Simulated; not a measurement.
# Optical response of a layer of CdF2 (model structure)

Wanted: the polarisability per area and the absorbance of a CdF2 (model structure) sheet. The structure is a model built here, which may or may not match a known phase.

Method: DFT, PBE, plane-wave PAW, default files, scalar-relativistic, independent-particle optical response without local fields.

### Step 1. Starting point

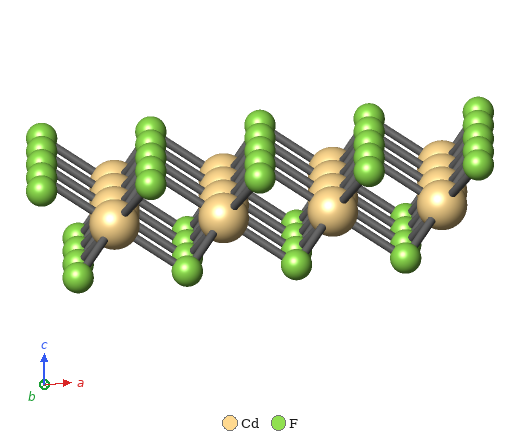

The cell as given, nearly edge on (cadmium orange, fluorine green). 4×4×1 cells are drawn. Bonds to atoms that aren't drawn are left out. Some periodic images of atoms are drawn too.

The cell holds 3 atoms: 1 Cd and 2 F. Cell: a = 2.960 Å, b = 2.960 Å, c = 28.210 Å, α = 90.0°, β = 90.0°, γ = 60.2°. All Cl replaced by F in a single layer of CdCl2. Vacuum lies along c. The height across the vacuum is the one that the program set for its solve, not the one typed.

### Step 2. Relaxation

Spectra hang on bond lengths, so the cell is first brought to its minimum.

This step: DFT, PBE, plane-wave PAW, default files, scalar-relativistic, relaxation.

Input file input.yaml:

```yaml
crystal:
  lattice:
    - [2.95993756, 0.0, 0.0]
    - [1.47006705, 2.56882686, 0.0]
    - [0.0, 0.0, 18.87396684]
  atoms:
    - { symbol: Cd, position: [0.66717091, 0.66549302, 0.5] }
    - { symbol: F, position: [0.0, 0.0, 0.55841449] }
    - { symbol: F, position: [0.33434183, 0.33098603, 0.44158551] }
  periodic: [true, true, false]
kpoints:
  mp_grid: { grid: [10, 10, 1] }
scf:
  occupations: { method: fermi_dirac, width: 0.05 }
hamiltonian:
  xc: pbe
  pseudopotentials: { kind: paw }
output:
  forces: true
  stress: true
relax:
  f_tol: 0.02
  max_steps: 50
  cell: {}
```

Run with:

```sh
> dft run input.yaml --threads 4 --pin off --max-ram 8192MiB --backend cpu --events-out ev --progress --plain --runs-dir out
```

Numbers of over 12 decimals in the logs are rounded to 6 here.

The program printed:

```text
Warning: crystal.periodic: the lattice vector that does not repeat stood 0.000° off the slab's normal, 18.874 Å along it as the deck builds it. The run solves the slab on a vector along the normal, 28.210 Å long, with every atom where it was (on the deck's vector they left 16.67 Å outside them, and the widest stretch free of ions among them is 1.10 Å). A fractional position that the run reports is one of the run's ce [...]
crystal.periodic: the lattice vector that does not repeat stood 0.000° off the slab's normal, 18.874 Å along it as the deck builds it. The run solves the slab on a vector along the normal, 28.210 Å long, with every atom where it was (on the deck's vector they left 16.67 Å outside them, and the widest stretch free of ions among them is 1.10 Å). A fractional position that the run reports is one of the run's cell, which [...]
Engine: dft, x86_64-unknown-linux-gnu
Pseudopotentials: kind: paw
Pseudopotential: Cd, paw, valence charge 20, recommended cutoff 420 eV (normal), Cd.paw
Pseudopotential: F, paw, valence charge 7, recommended cutoff 420 eV (normal), F.paw
Functional definition: PBE
  parameter kappa = 0.804
  parameter beta = 0.066725
  exchange = pbe_x(kappa = kappa, mu = beta*pi^2/3)
  correlation = pbe_c(beta = beta)
Crystal: 3 atoms, lattice volume = 214.497 Å³
Basis set: ecut = 420 eV, 4111 PW (Γ), exchange–correlation on 40×40×384 points (8 copies of the dense FFT grid, shifted against one another)
Bands: 21, of which v1, the nominal top of the filled ones, is band 17 counted from 1 (16 counted from 0)
Symmetry: 2 space group operations
Space group: P-1 (ITA 2), of the structure as read, at distance tolerance 6.0e-5 Å
k-points: 52 of 100
Non-local potential: Cd, projectors of the file, l = 0: 3, l = 1: 2, l = 2: 2, l = 3: 1
Non-local potential: F, projectors of the file, l = 0: 2, l = 1: 2, l = 2: 1
PAW form: soft (Blöchl's): semilocal exchange-correlation on the pseudo side does not see the compensation charge
PAW one-centre angular grid: Cd, 590 points (default); XC on 64 Gauss nodes
PAW one-centre angular grid: F, 110 points (default); XC on 64 Gauss nodes
Initial density: superposition of atomic densities (neutral atoms: chi_scale 0, normalization atom), corrected by the library's trained network
Initial wavefunctions: pseudopotential atomic-orbital guess
Functional: x = pbe(κ = 0.804, μ = 0.219515), c = pbe(β = 0.066725)
SCF iter   1: F=—  HF=-9869.712854 eV  |F-HF|=—  |Δ(HF+E_count)|=         —  Δρ=1.87e-3  dr2=1.10e-2  ethr=1.77e-3  ⟨swp⟩=12.0  Hψ=8621  notcnv=0
preconditioner: auto → Resta (q_TF=auto, 2.007 Å⁻¹)  ε∞=1.6  [insulator: Δε(μ)=4.263 eV  Ē_g=16.601 eV  σ=0.050 eV  W_gap=1.00  n_scr=18 (ndim 8)  ℏωp=12.9 eV  f_vac=0.827  D(μ)=0.00/eV (n_scr^D=0)  ε∞_Penn≈1.6  vacuum switching on, ρ_ref=2.0e-2 e/Å³]
SCF iter   2: F=—  HF=-9869.708986 eV  |F-HF|=—  |Δ(HF+E_count)|=   3.87e-3  Δρ=8.16e-4  dr2=1.81e-3  ethr=3.24e-5  ⟨swp⟩=4.2  Hψ=3303  notcnv=0
SCF iter   3: F=—  HF=-9869.708509 eV  |F-HF|=—  |Δ(HF+E_count)|=   4.77e-4  Δρ=3.36e-4  dr2=3.74e-4  ethr=5.34e-6  ⟨swp⟩=3.6  Hψ=2636  notcnv=0
SCF iter   4: F=—  HF=-9869.708718 eV  |F-HF|=—  |Δ(HF+E_count)|=   2.09e-4  Δρ=5.90e-5  dr2=9.99e-6  ethr=1.10e-6  ⟨swp⟩=4.4  Hψ=2386  notcnv=0
SCF iter   5: F=—  HF=-9869.708810 eV  |F-HF|=—  |Δ(HF+E_count)|=   9.25e-5  Δρ=2.27e-5  dr2=6.90e-7  ethr=2.94e-8  ⟨swp⟩=3.7  Hψ=3112  notcnv=0
SCF iter   6: F=-9869.708811 eV  HF=-9869.708811 eV  |F-HF|=3.22e-7  |Δ(HF+E_count)|=   7.87e-7  Δρ=5.39e-6  dr2=4.37e-8  ethr=2.94e-10  ⟨swp⟩=7.7  Hψ=5786  notcnv=0
SCF 1 converged in 6 iterations: F = -9869.708811 eV  dr2 = 4.37e-8
  greatest PAW one-centre occupation: 1.001 electrons in one spin orbital (limit 2), on the Cd atom at site 0 (counted from 0), in its partial waves of l = 1
relax step   1: F+E_penalty+E_count = -9869.70881122 eV  Δ(F+E_penalty+E_count) = +0.000e0 eV  max|allowed force component| = 3.866e0 eV/Å  Δτ_max = 0.0000 Å  P = +32.823 N/m  Ω = 214.497 Å³  fix = [c, alpha, beta]  reactions: c +0.000 N/m; alpha +0.000, beta +0.000 N/m/rad  (6 SCF iters, dr2 threshold 1.00e-7 eV, accepted)
Crystal: 3 atoms, lattice volume = 235.833 Å³
Basis set: ecut = 420 eV, 4607 PW (Γ), exchange–correlation on 40×40×384 points (8 copies of the dense FFT grid, shifted against one another)
Initial density: handed on by an earlier stage of this run
Initial wavefunctions: those handed on with the density
iter 1 solved again at ethr=4.13e-4 eV; its pass at ethr=3.10e-3 eV (dr2=1.40e-1 eV) is discarded
SCF iter   1: F=—  HF=-9871.196109 eV  |F-HF|=—  |Δ(HF+E_count)|=         —  Δρ=9.34e-3  dr2=1.41e-1  ethr=4.13e-4  ⟨swp⟩=2.1  Hψ=8639  notcnv=0
preconditioner: auto → none  [insulator: Δε(μ)=3.887 eV  Ē_g=15.600 eV  σ=0.050 eV  W_gap=1.00  n_scr=16 (ndim 8)  ℏωp=12.3 eV  f_vac=0.826  D(μ)=0.00/eV (n_scr^D=0)  ε∞_Penn≈1.6]
SCF iter   2: F=—  HF=-9871.147442 eV  |F-HF|=—  |Δ(HF+E_count)|=   4.87e-2  Δρ=2.77e-3  dr2=1.04e-2  ethr=4.13e-4  ⟨swp⟩=4.0  Hψ=2404  notcnv=0  defer=1
SCF iter   3: F=—  HF=-9871.145004 eV  |F-HF|=—  |Δ(HF+E_count)|=   2.44e-3  Δρ=1.13e-3  dr2=1.51e-3  ethr=3.05e-5  ⟨swp⟩=3.1  Hψ=2384  notcnv=0
SCF iter   4: F=—  HF=-9871.144998 eV  |F-HF|=—  |Δ(HF+E_count)|=   6.40e-6  Δρ=4.20e-4  dr2=1.80e-4  ethr=4.44e-6  ⟨swp⟩=3.2  Hψ=2162  notcnv=0
SCF iter   5: F=—  HF=-9871.145192 eV  |F-HF|=—  |Δ(HF+E_count)|=   1.94e-4  Δρ=1.62e-4  dr2=2.53e-5  ethr=5.30e-7  ⟨swp⟩=3.2  Hψ=2362  notcnv=0
SCF iter   6: F=—  HF=-9871.145209 eV  |F-HF|=—  |Δ(HF+E_count)|=   1.75e-5  Δρ=2.46e-5  dr2=6.40e-7  ethr=7.45e-8  ⟨swp⟩=3.3  Hψ=2414  notcnv=0
SCF iter   7: F=-9871.145210 eV  HF=-9871.145210 eV  |F-HF|=4.56e-9  |Δ(HF+E_count)|=   9.27e-7  Δρ=2.24e-6  dr2=6.73e-9  ethr=8.82e-10  ⟨swp⟩=6.8  Hψ=5208  notcnv=0
SCF 2 converged in 7 iterations: F = -9871.145210 eV  dr2 = 6.73e-9
relax step   2: F+E_penalty+E_count = -9871.14521032 eV  Δ(F+E_penalty+E_count) = -1.436e0 eV  max|allowed force component| = 1.040e0 eV/Å  Δτ_max = 0.0891 Å  P = +12.953 N/m  Ω = 235.833 Å³  energy of the carried Pulay correction = -1.420e-2 eV  fix = [c, alpha, beta]  reactions: c +0.000 N/m; alpha -0.000, beta +0.000 N/m/rad  (7 SCF iters, dr2 threshold 3.00e-7 eV, accepted)
Crystal: 3 atoms, lattice volume = 258.269 Å³
Basis set: ecut = 420 eV, 5131 PW (Γ), exchange–correlation on 40×40×384 points (8 copies of the dense FFT grid, shifted against one another)
iter 1 solved again at ethr=8.84e-5 eV; its pass at ethr=3.10e-3 eV (dr2=3.00e-2 eV) is discarded
[...]
[... from here on, the SCF cycles and remarks between the steps are left out ...]
relax step   4: F+E_penalty+E_count = -9871.53729182 eV  Δ(F+E_penalty+E_count) = -1.607e-2 eV  max|allowed force component| = 1.848e-2 eV/Å  Δτ_max = 0.0649 Å  P = -2.826 N/m  Ω = 282.087 Å³  energy of the carried Pulay correction = -4.082e-2 eV  fix = [c, alpha, beta]  reactions: c +0.000 N/m; alpha +0.000, beta -0.000 N/m/rad  (6 SCF iters, dr2 threshold 3.00e-7 eV, accepted)
relax step   5: F+E_penalty+E_count = -9871.57366360 eV  Δ(F+E_penalty+E_count) = -3.637e-2 eV  max|allowed force component| = 2.460e-2 eV/Å  Δτ_max = 0.0387 Å  P = +0.269 N/m  Ω = 271.199 Å³  energy of the carried Pulay correction = -3.501e-2 eV  fix = [c, alpha, beta]  reactions: c +0.000 N/m; alpha -0.000, beta +0.000 N/m/rad  (6 SCF iters, dr2 threshold 3.00e-7 eV, accepted)
relax step   6: F+E_penalty+E_count = -9871.57353798 eV  Δ(F+E_penalty+E_count) = +1.256e-4 eV  max|allowed force component| = 3.424e-3 eV/Å  Δτ_max = 0.0012 Å  P = +0.002 N/m  Ω = 271.820 Å³  energy of the carried Pulay correction = -3.534e-2 eV  fix = [c, alpha, beta]  reactions: c -0.000 N/m; alpha -0.000, beta +0.000 N/m/rad  (4 SCF iters, dr2 threshold 1.34e-7 eV, accepted)
relax step   7: F+E_penalty+E_count = -9871.79950596 eV  Δ(F+E_penalty+E_count) = -2.260e-1 eV  max|allowed force component| = 5.227e-3 eV/Å  Δτ_max = 0.0000 Å  P = +4.066 N/m  Ω = 271.820 Å³  fix = [c, alpha, beta]  reactions: c +0.000 N/m; alpha -0.000, beta +0.000 N/m/rad  stress off target by 4.10e0 N/m on what of the cell is left free  SCF on the basis re-selected at this cell (its energy is not comparable with the rows above)  (9 SCF iters)
relax step   8: F+E_penalty+E_count = -9871.88691987 eV  Δ(F+E_penalty+E_count) = -8.741e-2 eV  max|allowed force component| = 1.113e-2 eV/Å  Δτ_max = 0.0552 Å  P = +2.255 N/m  Ω = 285.781 Å³  energy of the carried Pulay correction = -1.029e-2 eV  fix = [c, alpha, beta]  reactions: c -0.000 N/m; alpha -0.000, beta +0.000 N/m/rad  (7 SCF iters, dr2 threshold 3.00e-7 eV, accepted)
relax step   9: F+E_penalty+E_count = -9871.91107772 eV  Δ(F+E_penalty+E_count) = -2.416e-2 eV  max|allowed force component| = 1.192e-2 eV/Å  Δτ_max = 0.0812 Å  P = -0.163 N/m  Ω = 305.785 Å³  energy of the carried Pulay correction = -3.389e-2 eV  fix = [c, alpha, beta]  reactions: c -0.000 N/m; alpha +0.000, beta -0.000 N/m/rad  (7 SCF iters, dr2 threshold 3.00e-7 eV, accepted)
relax step  10: F+E_penalty+E_count = -9871.91368508 eV  Δ(F+E_penalty+E_count) = -2.607e-3 eV  max|allowed force component| = 1.458e-3 eV/Å  Δτ_max = 0.0082 Å  P = +0.037 N/m  Ω = 304.070 Å³  energy of the carried Pulay correction = -3.163e-2 eV  fix = [c, alpha, beta]  reactions: c -0.000 N/m; alpha -0.000, beta +0.000 N/m/rad  (6 SCF iters, dr2 threshold 5.15e-8 eV, accepted)
relax step  11: F+E_penalty+E_count = -9871.95426995 eV  Δ(F+E_penalty+E_count) = -4.058e-2 eV  max|allowed force component| = 3.459e-3 eV/Å  Δτ_max = 0.0000 Å  P = +0.438 N/m  Ω = 304.070 Å³  fix = [c, alpha, beta]  reactions: c +0.000 N/m; alpha -0.000, beta +0.000 N/m/rad  stress off target by 4.45e-1 N/m on what of the cell is left free  SCF on the basis re-selected at this cell (its energy is not comparable with the rows above)  (8 SCF iters)
relax step  12: F+E_penalty+E_count = -9871.95441587 eV  Δ(F+E_penalty+E_count) = -1.459e-4 eV  max|allowed force component| = 5.476e-3 eV/Å  Δτ_max = 0.0101 Å  P = +0.090 N/m  Ω = 307.191 Å³  energy of the carried Pulay correction = -1.696e-3 eV  fix = [c, alpha, beta]  reactions: c -0.000 N/m; alpha -0.000, beta +0.000 N/m/rad  (7 SCF iters, dr2 threshold 3.00e-7 eV, accepted)
relax step  13: F+E_penalty+E_count = -9871.95396167 eV  Δ(F+E_penalty+E_count) = +4.542e-4 eV  max|allowed force component| = 2.806e-3 eV/Å  Δτ_max = 0.0052 Å  P = +0.015 N/m  Ω = 308.209 Å³  energy of the carried Pulay correction = -2.282e-3 eV  fix = [c, alpha, beta]  reactions: c -0.000 N/m; alpha -0.000, beta +0.000 N/m/rad  (6 SCF iters, dr2 threshold 1.45e-8 eV, accepted)
iter 1 solved again at ethr=7.99e-7 eV; its pass at ethr=3.10e-3 eV (dr2=2.72e-4 eV) is discarded
SCF iter   1: F=—  HF=-9871.956019 eV  |F-HF|=—  |Δ(HF+E_count)|=         —  Δρ=6.05e-5  dr2=1.62e-6  ethr=7.99e-7  ⟨swp⟩=4.3  Hψ=11052  notcnv=0
preconditioner: auto → none  [insulator: Δε(μ)=3.872 eV  Ē_g=14.493 eV  σ=0.050 eV  W_gap=1.00  n_scr=16 (ndim 8)  ℏωp=10.8 eV  f_vac=0.838  D(μ)=0.00/eV (n_scr^D=0)  ε∞_Penn≈1.6]
SCF iter   2: F=—  HF=-9871.956240 eV  |F-HF|=—  |Δ(HF+E_count)|=   2.21e-4  Δρ=2.67e-5  dr2=6.95e-7  ethr=4.75e-9  ⟨swp⟩=3.2  Hψ=2410  notcnv=0
SCF iter   3: F=—  HF=-9871.956294 eV  |F-HF|=—  |Δ(HF+E_count)|=   5.33e-5  Δρ=1.59e-5  dr2=1.84e-7  ethr=2.04e-9  ⟨swp⟩=2.7  Hψ=1869  notcnv=0
SCF iter   4: F=—  HF=-9871.956322 eV  |F-HF|=—  |Δ(HF+E_count)|=   2.82e-5  Δρ=1.59e-6  dr2=2.20e-9  ethr=5.41e-10  ⟨swp⟩=2.8  Hψ=2162  notcnv=0
SCF iter   5: F=—  HF=-9871.956323 eV  |F-HF|=—  |Δ(HF+E_count)|=   9.34e-7  Δρ=2.81e-7  dr2=1.24e-10  ethr=6.47e-12  ⟨swp⟩=3.4  Hψ=2489  notcnv=0
SCF iter   6: F=-9871.956323 eV  HF=-9871.956323 eV  |F-HF|=2.73e-11  |Δ(HF+E_count)|=   5.37e-8  Δρ=4.22e-8  dr2=2.60e-12  ethr=1.00e-12  ⟨swp⟩=9.2  Hψ=6656  notcnv=0
SCF 14 converged in 6 iterations: F = -9871.956323 eV  dr2 = 2.60e-12
relax step  14: F+E_penalty+E_count = -9871.95632272 eV  Δ(F+E_penalty+E_count) = -2.361e-3 eV  max|allowed force component| = 3.085e-3 eV/Å  Δτ_max = 0.0000 Å  P = +0.033 N/m  Ω = 308.209 Å³  fix = [c, alpha, beta]  reactions: c -0.000 N/m; alpha -0.000, beta +0.000 N/m/rad  stress off target by 3.47e-2 N/m on what of the cell is left free  SCF on the basis re-selected at this cell (its energy is not comparable with the rows above)  (6 SCF iters)
basis re-selected at this cell: Δ(F+E_penalty+E_count) = -2.361e-3 eV, ΔP = +0.018 N/m vs the last step (what re-selecting the basis moved, of the pressure what is left beyond the Pulay correction that the steps carried, after the strain that the cell walked since its last selection, with what the two solves' SCF thresholds leave and, on support functions, any second-order correction that the steps lacked; it is no m [...]
SCF converged after 6 iterations
Free energy (F): -9871.956323 eV
Harris-Foulkes:  -9871.956323 eV  (|F-HF|=2.73e-11)
Internal energy: -9871.956323 eV  (E = F + TS)
E sigma→0 (E₀):  -9871.956323 eV
Fermi energy:    -6.777131 eV
--- Per-component energies (eV) ---
  E_band       = -994.727286
  E_kinetic    = 916.389960
  E_local      = -63335.515254  (includes V_loc(G=0)·N_el)
  E_nonlocal   = 183.628294
  E_hartree    = 31170.814978
  E_xc         = -334.593328
  E_vxc        = -423.775211  (∫ρ·V_xc dr)
  E_paw        = -4487.244027  (= ΣΔE_a)
  E_vpaw       = -677.089010  (= ΣTr[D̂ρ^β])
  E_aug_tail   = 0.004128  (compensation charges beyond the density's cutoff)
  E_ewald      = 26014.558927
  E_smearing   = -0.000000  (= −TS)
  E_closure    = -0.000000  (closes the sum)
  Σ components = -9871.956323   (vs F -9871.956323, Δ=0.00e0)
--- Forces (eV/Å), atoms counted from 1 ---
  atom   1  Cd     0.00000000     0.00000000     0.00000000
  atom   2  F      0.00009424     0.00005723     0.00308527
  atom   3  F     -0.00009424    -0.00005723    -0.00308527
  max |Σ_I F_I| component: 0.00e0 eV/Å
--- 2D stress c σ (N/m, compression-positive) ---
        0.034525       0.000702      -0.000000
        0.000702       0.030823       0.000000
       -0.000000       0.000000       0.000000
  P = ½ c Tr σ = 0.0327 N/m
--- Relaxed structure (11 steps of the walk, 11 accepted, 3 SCFs on fresh bases) ---
  F+E_penalty+E_count = -9871.95632272 eV   max|allowed force component| = 3.085e-3 eV/Å   (the final SCF, on the basis selected at the relaxed cell)
  cell:  # Å, volume = 308.2091 Å³
    - [3.551610, 0.00676786, 0]
    - [1.769798, 3.079584, 0]
    - [0, 0, 28.210053]
  atoms:
    - { symbol: Cd, position: [0.667171, 0.665493, 0.334526] }
    - { symbol: F, position: [0.000497703, -0.00116936, 0.369782] }
    - { symbol: F, position: [0.333844, 0.332155, 0.299269] }
```

Run time: 16 s. Hardware: 4 threads of AMD EPYC 9R45, shared host; peak memory 0.78 GiB.

With the open boundary the program solves in a cell lengthened to 28.2 Å along the normal; volumes below are of that cell.

The steps of the relaxation:

```csv
step,energy less that of the first step (eV),largest force component (eV/Å),volume (Å³)
1,0.0000,3.8660,214.50
2,-1.4364,1.0395,235.83
3,-1.8124,0.2664,258.27
4,-1.8285,0.0185,282.09
5,-1.8649,0.0246,271.20
6,-1.8647,0.0034,271.82
7*,-2.0907,0.0052,271.82
8,-2.1781,0.0111,285.78
9,-2.2023,0.0119,305.79
10,-2.2049,0.0015,304.07
11*,-2.2455,0.0035,304.07
12,-2.2456,0.0055,307.19
13,-2.2452,0.0028,308.21
14*,-2.2475,0.0031,308.21
```

Relaxation steps marked * repeat the geometry before them on a plane-wave basis chosen anew for their cell, so energy and pressure can jump there.

Forces are held to the 2 operations that the run works with; a distortion that breaks them can't arise in this run.

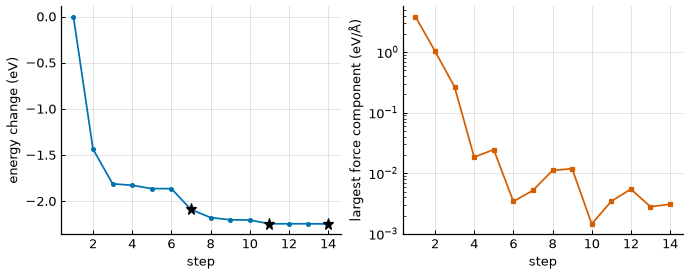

Energy and largest force along the relaxation. Stars mark steps on a basis chosen anew.

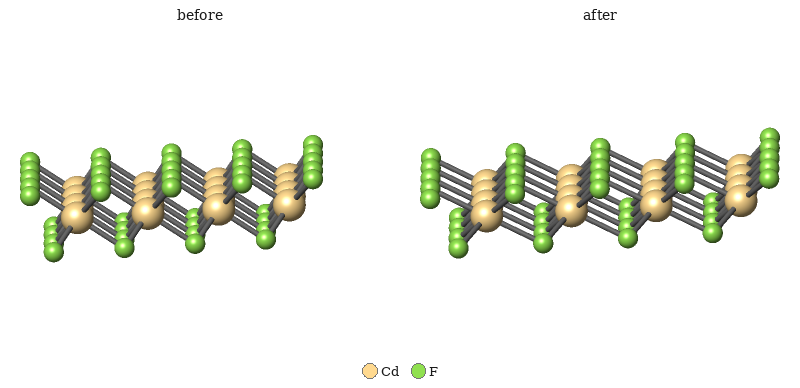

Before and after, at one scale. Bonds to atoms that aren't drawn are left out.

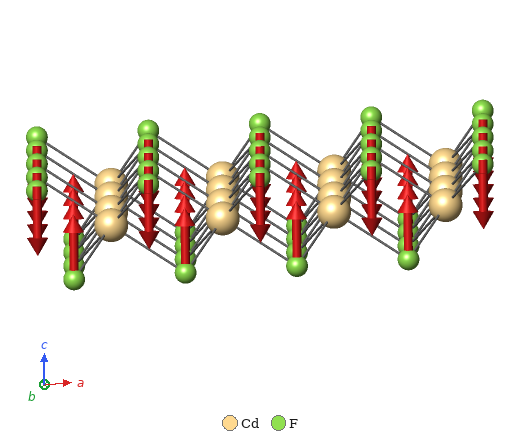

Displacements in the relaxation, exaggerated, measured against the changing cell; the longest in the cell stands for 0.11 Å. Bonds to atoms that aren't drawn are left out. 4×4×1 cells are drawn. Some periodic images of atoms are drawn too.

```csv
cell as run,before,after,change
a (Å),2.960,3.552,+20.0 %
b (Å),2.960,3.552,+20.0 %
γ (°),60.22,60.01,-0.4 %
```

The atoms that moved most (Å, along periodic axes as changes of fractional coordinates times the final cell, across vacuum about the mean position):

```csv
atom,dx,dy,dz,length
F3,0.000,0.004,0.108,0.108
F2,0.000,-0.004,-0.108,0.108
```

Final coordinates:

```
Cd F
1.0
     3.55161    0.00677    0.00000
     1.76980    3.07958    0.00000
     0.00000    0.00000   28.21005
Cd F
1 2
Cartesian
  3.5473 2.0540 9.4370
  -0.0003 -0.0036 10.4316
  1.7735 1.0252 8.4424
```

The relaxation ends with a largest force component of 0.0031 eV/Å.

(Continued in part 2 of 2.)

[Logs are printed without paths, hosts, clocks, repeated set-up lines and the standing remarks that a program may print on its own settings, such as how far it seeks lower states.]

[Hosts, paths, dates, database ids (printed as entryN), source tags and the programs' standing remarks are cut or masked in the printed files.]
